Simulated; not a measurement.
# AlIr: a listed cell, distorted in several ways

A set of self-consistent runs on AlIr under random distortions, further strains and shifts, distortions that keep the symmetry, other functionals, to map its energy surface near the listed cell.

Method: DFT PBE, scalar-relativistic, plane waves, PAW.

## 1. The system as given

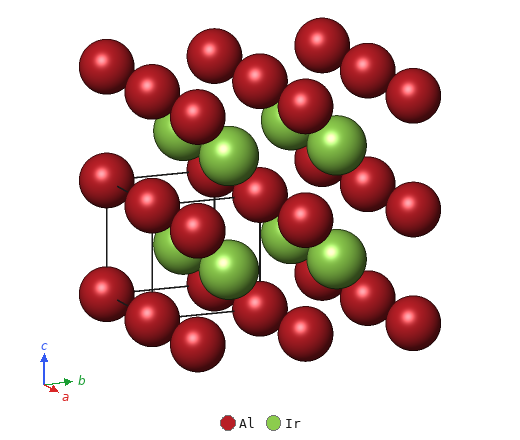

Start, viewed slightly off an axis; aluminium red, iridium green. 2×2×2 cells are drawn. Atoms on the faces are drawn again on the opposite ones.

As a file:

```
CELL_PARAMETERS angstrom
2.99455 0.00000 0.00000
0.00000 2.99455 0.00000
0.00000 0.00000 2.99455
ATOMIC_POSITIONS crystal
Al 0.00000 0.00000 0.00000
Ir 0.50000 0.50000 0.50000
```

The structure comes from the Materials Project (structure only).

## 2. A distortion that keeps the symmetry

Against the listed cell: strain xx, yy, zz, yz, xz, xy = +3.1, +3.1, +3.1, +0.0, +0.0, +0.0 %.

Input file input.yaml:

```yaml
crystal:
  lattice:
    - [3.0883143624, 0.0, 0.0]
    - [0.0, 3.0883143624, 0.0]
    - [0.0, 0.0, 3.0883143624]
  atoms:
    - { symbol: Al, position: [0.0, 0.0, 0.0] }
    - { symbol: Ir, position: [0.5, 0.5, 0.5] }
basis:
  ecutwfc: 420
kpoints:
  mp_grid: { grid: [14, 14, 14] }
hamiltonian:
  xc: pbe
scf:
  occupations: { method: gaussian, width: 0.1 }
output:
  forces: true
  stress: true
  eigenvalues: true
```

The log of the run, cut to the lines that bear on the results:

```text
Warning: RAYON_NUM_THREADS=1 ignored (pool sized by the plan → 1); use --threads N
[...]
Pseudopotentials: kind: paw
Pseudopotential: Al, paw, valence charge 3, recommended cutoff 420 eV (normal), Al.paw
Pseudopotential: Ir, paw, valence charge 17, recommended cutoff 420 eV (normal), Ir.paw
Functional definition: PBE
[...]
Crystal: 2 atoms, lattice volume = 29.455 Å³
Basis set: ecut = 420 eV, 587 PW (Γ), exchange–correlation on 48×48×48 points (8 copies of the dense FFT grid, shifted against one another)
Bands: 14, of which v1, the nominal top of the filled ones, is band 10 counted from 1 (9 counted from 0)
Symmetry: 48 space group operations
Space group: Pm-3m (ITA 221), of the structure as read, at distance tolerance 3.1e-5 Å
k-points: 120 of 2744
[...]
SCF iter   1: F=—  HF=-12474.571953 eV  |F-HF|=—  |Δ(HF+E_count)|=         —  Δρ=2.02e-3  dr2=4.53e-4  ethr=1.77e-3  ⟨swp⟩=4.2  Hψ=7839  notcnv=0
[...]
SCF iter   6: F=-12474.572681 eV  HF=-12474.572681 eV  |F-HF|=4.58e-10  |Δ(HF+E_count)|=   2.80e-9  Δρ=1.86e-6  dr2=6.64e-10  ethr=4.12e-11  ⟨swp⟩=1.1  Hψ=5143  notcnv=0
[...]
SCF converged after 6 iterations
Free energy (F): -12474.572681 eV
[...]
E sigma→0 (E₀):  -12474.571268 eV
Entropy (-TS):   -0.002825 eV (-1.413 meV/atom)
Fermi energy:    16.925683 eV
[...]
--- Forces (eV/Å), atoms counted from 1 ---
  atom   1  Al    -0.00000000     0.00000000    -0.00000000
  atom   2  Ir     0.00000000     0.00000000     0.00000000
[...]
--- Stress (GPa, compression-positive) ---
      -13.907280      -0.000000       0.000000
       -0.000000     -13.907280       0.000000
        0.000000       0.000000     -13.907280
  P = ⅓ Tr σ = -13.9073 GPa (-139.073 kbar)
--- Band table (eV; the first three rows and the last of 120) ---
  k-point 0: bands = ["-75.5190", "-32.3780", "-32.3780", "-32.3780", "5.5013", "11.8157", "11.8157", "15.3063", "15.3063", "15.3063", "20.9560", "20.9560", "20.9560", "26.3964"]
[...]
```

It took 3.1 s on 1 thread of an x86-64 CPU, shared host; peak memory 0.39 GiB.

## 3. Functional and cell changed: r2SCAN

Against the listed cell: strain xx, yy, zz, yz, xz, xy = -2.8, -2.8, -2.8, +0.0, +0.0, +0.0 %.

Input file input.yaml:

```yaml
crystal:
  lattice:
    - [2.9104378043, 0.0, 0.0]
    - [0.0, 2.9104378043, 0.0]
    - [0.0, 0.0, 2.9104378043]
  atoms:
    - { symbol: Al, position: [0.0, 0.0, 0.0] }
    - { symbol: Ir, position: [0.5, 0.5, 0.5] }
basis:
  ecutwfc: 500
kpoints:
  mp_grid: { grid: [14, 14, 14] }
hamiltonian:
  xc: r2scan
scf:
  occupations: { method: gaussian, width: 0.1 }
output:
  forces: true
  stress: true
  eigenvalues: true
```

The log of the run, cut to the lines that bear on the results:

```text
Warning: RAYON_NUM_THREADS=1 ignored (pool sized by the plan → 1); use --threads N
[...]
[... 1 set-up line as earlier in the session ...]
Pseudopotential: Al, paw, valence charge 3, recommended cutoff 500 eV (meta_gga), Al.paw
Pseudopotential: Ir, paw, valence charge 17, recommended cutoff 500 eV (meta_gga), Ir.paw
Functional definition: r2SCAN
[...]
Crystal: 2 atoms, lattice volume = 24.653 Å³
Basis set: ecut = 500 eV, 619 PW (Γ), exchange–correlation on 96×96×96 points (64 copies of the dense FFT grid, shifted against one another)
Bands: 14, of which v1, the nominal top of the filled ones, is band 10 counted from 1 (9 counted from 0)
[... 1 set-up line as earlier in the session ...]
Space group: Pm-3m (ITA 221), of the structure as read, at distance tolerance 2.9e-5 Å
k-points: 120 of 2744
[...]
SCF iter   1: F=—  HF=-12491.014634 eV  |F-HF|=—  |Δ(HF+E_count)|=         —  Δρ=1.20e-2  dr2=4.57e-2  dr2_τ=8.94e-2  ethr=1.77e-3  ⟨swp⟩=5.5  Hψ=8480  notcnv=0
[...]
SCF iter   6: F=-12491.051580 eV  HF=-12491.051580 eV  |F-HF|=6.73e-11  |Δ(HF+E_count)|=   5.09e-8  Δρ=4.44e-6  dr2=2.31e-9  dr2_τ=5.57e-10  ethr=5.00e-10  ⟨swp⟩=5.2  Hψ=7173  notcnv=0
[...]
SCF converged after 6 iterations
Free energy (F): -12491.051580 eV
[...]
E sigma→0 (E₀):  -12491.050537 eV
Entropy (-TS):   -0.002085 eV (-1.042 meV/atom)
Fermi energy:    21.083966 eV
[...]
--- Forces (eV/Å), atoms counted from 1 ---
  atom   1  Al     0.00000000     0.00000000    -0.00000000
  atom   2  Ir     0.00000000     0.00000000     0.00000000
[...]
--- Stress (GPa, compression-positive) ---
       25.428038      -0.000000       0.000000
       -0.000000      25.428038       0.000000
        0.000000      -0.000000      25.428038
  P = ⅓ Tr σ = 25.4280 GPa (254.280 kbar)
--- Band table (eV; the first three rows and the last of 120) ---
  k-point 0: bands = ["-74.1208", "-30.3739", "-30.3739", "-30.3739", "7.1859", "14.0653", "14.0653", "18.7866", "18.7866", "18.7866", "25.7065", "25.7065", "25.7065", "31.5857"]
[...]
```

Wall time 5.6 s (1 thread of an x86-64 CPU, shared host); peak memory 0.45 GiB.

## 4. A change within the space group

What differs from the listed cell: strain xx, yy, zz, yz, xz, xy = +1.8, +1.8, +1.8, +0.0, +0.0, +0.0 %.

Input file input.yaml:

```yaml
crystal:
  lattice:
    - [3.0471691787, 0.0, 0.0]
    - [0.0, 3.0471691787, 0.0]
    - [0.0, 0.0, 3.0471691787]
  atoms:
    - { symbol: Al, position: [0.0, 0.0, 0.0] }
    - { symbol: Ir, position: [0.5, 0.5, 0.5] }
basis:
  ecutwfc: 420
kpoints:
  mp_grid: { grid: [14, 14, 14] }
hamiltonian:
  xc: pbe
scf:
  occupations: { method: gaussian, width: 0.1 }
output:
  forces: true
  stress: true
  eigenvalues: true
  populations: true
```

The log of the run, cut to the lines that bear on the results:

```text
Warning: RAYON_NUM_THREADS=1 ignored (pool sized by the plan → 1); use --threads N
[...]
[... 4 set-up lines as earlier in the session ...]
[...]
Crystal: 2 atoms, lattice volume = 28.294 Å³
Basis set: ecut = 420 eV, 515 PW (Γ), exchange–correlation on 48×48×48 points (8 copies of the dense FFT grid, shifted against one another)
Bands: 14, of which v1, the nominal top of the filled ones, is band 10 counted from 1 (9 counted from 0)
[... 1 set-up line as earlier in the session ...]
Space group: Pm-3m (ITA 221), of the structure as read, at distance tolerance 3.0e-5 Å
k-points: 120 of 2744
[...]
SCF iter   1: F=—  HF=-12474.647621 eV  |F-HF|=—  |Δ(HF+E_count)|=         —  Δρ=2.20e-3  dr2=5.40e-4  ethr=1.77e-3  ⟨swp⟩=4.2  Hψ=7861  notcnv=0
[...]
SCF converged after 6 iterations
Free energy (F): -12474.648336 eV
[...]
E sigma→0 (E₀):  -12474.647191 eV
Entropy (-TS):   -0.002290 eV (-1.145 meV/atom)
Fermi energy:    17.818491 eV
[...]
--- Forces (eV/Å), atoms counted from 1 ---
  atom   1  Al     0.00000000    -0.00000000    -0.00000000
  atom   2  Ir     0.00000000     0.00000000    -0.00000000
[...]
--- Stress (GPa, compression-positive) ---
       -6.667875       0.000000       0.000000
       -0.000000      -6.667875       0.000000
        0.000000       0.000000      -6.667875
  P = ⅓ Tr σ = -6.6679 GPa (-66.679 kbar)
--- Band table (eV; the first three rows and the last of 120) ---
  k-point 0: bands = ["-74.7512", "-31.6138", "-31.6138", "-31.6138", "6.0100", "12.3806", "12.3806", "16.1019", "16.1019", "16.1019", "21.9133", "21.9133", "21.9133", "27.4244"]
[...]
--- Löwdin populations: 2 sites ---
  site symbol       q [e]
     0     Al      3.0899
     1     Ir     16.7336
  spilling = 0.008820 (of n_electrons = 20.000000)
```

Wall time 3.4 s (1 thread of an x86-64 CPU, shared host); peak memory 0.38 GiB.

By site:

| atom | Löwdin electrons |
| --- | --- |
| Al1 | 3.09 |
| Ir2 | 16.73 |

The Löwdin counts miss 0.18 of the 20 electrons, which the atomic orbitals do not span, so they are no charges.

## 5. A change within the space group

The change: strain xx, yy, zz, yz, xz, xy = +4.0, +4.0, +4.0, +0.0, +0.0, +0.0 %.

input.yaml, as its differences from that of step 4:

```diff
@@ -2,5 +2,5 @@
   lattice:
-    - [3.0471691787, 0.0, 0.0]
-    - [0.0, 3.0471691787, 0.0]
-    - [0.0, 0.0, 3.0471691787]
+    - [3.1149659005, 0.0, 0.0]
+    - [0.0, 3.1149659005, 0.0]
+    - [0.0, 0.0, 3.1149659005]
   atoms:
```

The log of the run, cut to the lines that bear on the results:

```text
Warning: RAYON_NUM_THREADS=1 ignored (pool sized by the plan → 1); use --threads N
[...]
[... 4 set-up lines as earlier in the session ...]
[...]
Crystal: 2 atoms, lattice volume = 30.225 Å³
Basis set: ecut = 420 eV, 619 PW (Γ), exchange–correlation on 48×48×48 points (8 copies of the dense FFT grid, shifted against one another)
Bands: 14, of which v1, the nominal top of the filled ones, is band 10 counted from 1 (9 counted from 0)
[... 2 set-up lines as earlier in the session ...]
k-points: 120 of 2744
[...]
SCF iter   1: F=—  HF=-12474.495579 eV  |F-HF|=—  |Δ(HF+E_count)|=         —  Δρ=1.92e-3  dr2=4.20e-4  ethr=1.77e-3  ⟨swp⟩=4.2  Hψ=7840  notcnv=0
[...]
SCF converged after 6 iterations
Free energy (F): -12474.496268 eV
[...]
E sigma→0 (E₀):  -12474.494663 eV
Entropy (-TS):   -0.003209 eV (-1.604 meV/atom)
Fermi energy:    16.373248 eV
[...]
--- Forces (eV/Å), atoms counted from 1 ---
  atom   1  Al    -0.00000000     0.00000000    -0.00000000
  atom   2  Ir     0.00000000     0.00000000    -0.00000000
[...]
--- Stress (GPa, compression-positive) ---
      -17.822208       0.000000       0.000000
        0.000000     -17.822208       0.000000
        0.000000       0.000000     -17.822208
  P = ⅓ Tr σ = -17.8222 GPa (-178.222 kbar)
--- Band table (eV; the first three rows and the last of 120) ---
  k-point 0: bands = ["-75.9946", "-32.8516", "-32.8516", "-32.8516", "5.1874", "11.4634", "11.4634", "14.8129", "14.8129", "14.8129", "20.3611", "20.3611", "20.3611", "25.7553"]
[...]
--- Löwdin populations: 2 sites ---
  site symbol       q [e]
     0     Al      3.0995
     1     Ir     16.7292
  spilling = 0.008566 (of n_electrons = 20.000000)
```

Wall time 3.7 s (1 thread of an x86-64 CPU, shared host); peak memory 0.38 GiB.

Site by site:

```
atom  Löwdin electrons
 Al1              3.10
 Ir2             16.73
```

The Löwdin counts miss 0.17 of the 20 electrons, which the atomic orbitals do not span, so they are no charges.

(Continued in part 2 of 2.)
